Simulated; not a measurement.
# Te: zone-centre modes as displacements

Tellurium (Te, space group P3₁21, No. 152), a = 4.314 Å and c = 5.973 Å. The arrows show how the atoms move in two of the vibrations at the zone centre; half a period later all arrows turn round. Modes computed with PBE+D3(BJ) by linear response (a plane-wave cutoff of 420 eV and 15 × 15 × 8 k-points), at the computed lattice constants.

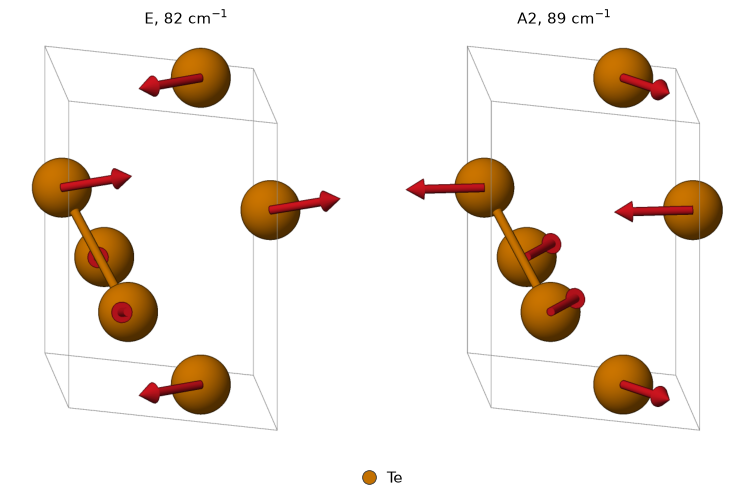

- The E mode at 82 cm⁻¹ is twofold, so the motion can also point elsewhere.
- The A2 mode at 89 cm⁻¹.

The run (DFPT phonons, PBE+D3(BJ), Te, 3 atoms, k-mesh 15×15×8, cutoff 420 eV) took 62 s on 8 threads of AMD EPYC 7B13 (Zen 3), shared host.
